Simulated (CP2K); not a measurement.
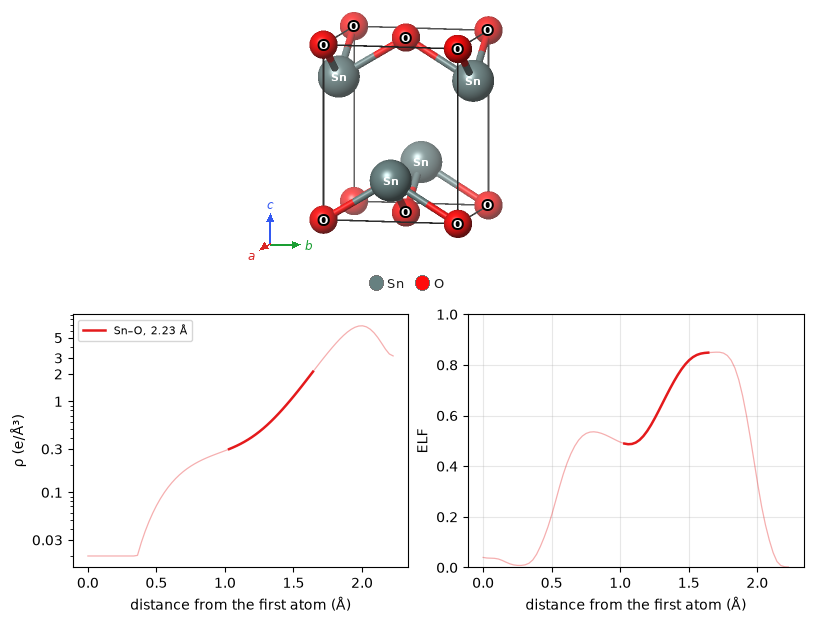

Figure 1: SnO. Valence electron density and electron localisation function along straight lines between neighbouring atoms. Thin, pale parts lie inside the atomic spheres. The structure is drawn too.

Space group P4/nmm; a structure from a database of computed crystals, not necessarily the ambient phase; not relaxed (largest force 0.9 eV/Å); computed pressure about 7 GPa in this cell.

Method: Kohn-Sham DFT of a periodic cell, PBE, GTH-PBE with UZH-DZVP basis in CP2K.

The density is the valence pseudo-density of a pseudopotential calculation; it isn't the true density close to the nuclei.

```
Sn O
1.0
     3.81370    0.00000    0.00000
     0.00000    3.81370    0.00000
     0.00000    0.00000    4.88691
Sn O
2 2
Direct
  0.50000 0.00000 0.76463
  0.00000 0.50000 0.23537
  0.00000 0.00000 0.00000
  0.50000 0.50000 0.00000
```

Q: What can be read from the curves?

A: Sn–O (2.23 Å): ρ at the midpoint is about 0.34 e/Å³; the ELF is about 0.50 at the midpoint.

The PBE single point behind this (4 atoms in its input) took 9.9 s of wall time on 4 MPI ranks of Arm Neoverse V1. Launch command: `OMP_NUM_THREADS=1 mpirun -n 4 cp2k.psmp -i sno_scf.inp -o sno_scf.out`. The host was shared with other jobs, which can slow a run.
